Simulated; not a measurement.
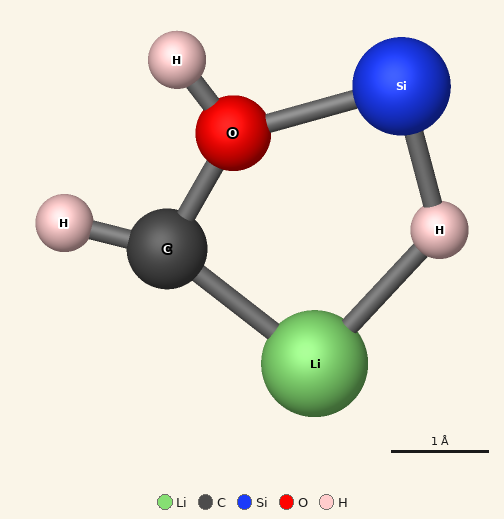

Fig. 1: The structure (ball-and-stick view, seen at a tilt). Sticks mark near contacts. Bond lengths as drawn: C–H 1.09 Å, C–Li 1.94 Å, C–O 1.43 Å, H–Li 1.95 Å, H–O 0.97 Å, H–Si 1.58 Å and O–Si 1.83 Å.

## Single-point calculation, with input and output: CH3LiOSi

CH3LiOSi, computed with RKS PBE-D4/def2-TZVPP.

The geometry comes from this level: PBE0-D4/def2-TZVP.

Input:
```yaml
crystal:
  periodic: [false, false, false]
  atoms:
    - {symbol: Li, position_ang: [-1.146549, -1.008347, -1.379415]}
    - {symbol: C, position_ang: [-0.221836, -1.062754, 0.328460]}
    - {symbol: Si, position_ang: [0.240412, 1.723124, -0.748403]}
    - {symbol: O, position_ang: [0.299087, 0.270834, 0.355469]}
    - {symbol: H, position_ang: [0.119365, -1.522309, 1.259700]}
    - {symbol: H, position_ang: [0.817764, 0.481518, 1.147082]}
    - {symbol: H, position_ang: [-0.636470, 0.843879, -1.729337]}
basis:
  gaussian: {orbitals: def2-TZVPP}
hamiltonian: {xc: pbe, dispersion: d4}
```

Run on 2 threads of Arm Neoverse V2, 23 GiB of memory available, shared host.

Command:
```bash
dft run in.yaml --threads 2 --pin off --events-out ev --progress --plain --max-ram 4352MiB
```

Output:
```
Functional definition: PBE
  name "PBE"
  cite "Perdew, Burke & Ernzerhof, Phys. Rev. Lett. 77, 3865 (1996) doi:10.1103/PhysRevLett.77.3865"
  parent pbe
  parameter kappa = 0.804
  parameter beta = 0.06672455060314922
  exchange = pbe_x(kappa = kappa, mu = beta*pi^2/3)
  correlation = pbe_c(beta = beta)
941 factors; their error is unknown
mean field evaluation 1: about -11184.1560 eV, gradient 8.3e1 eV
mean field evaluation 2: about -10987.6223 eV, gradient 2.3e2 eV
mean field evaluation 4: about -11196.6719 eV, gradient 4.4e1 eV
mean field evaluation 8: about -11202.4152 eV, gradient 1.8e1 eV
mean field evaluation 16: about -11203.8217 eV, gradient 2.7e-1 eV
mean field -11203.82177907 eV, -411.7328561576 hartree, gradient 8.4e-5 eV, S^2 0.000000; 1 other end points of the search recorded, 0 dependent functions left out
reference -11203.82182608 eV, -411.7328578852 hartree; 17, 17 occupied and 148, 148 virtual orbitals, 941 factors
Total energy: -11203.96176310 eV, -411.7380004760 hartree
```

Key numbers:

```csv
quantity,value
outcome,converged
total energy,−11203.9618 eV
mean-field energy,−11203.8218 eV
dispersion energy,−0.1399 eV
SCF solution under orbital rotations,stable
wall time,3.2 s (CPU time 6.1 s)
peak memory,0.17 GiB
```
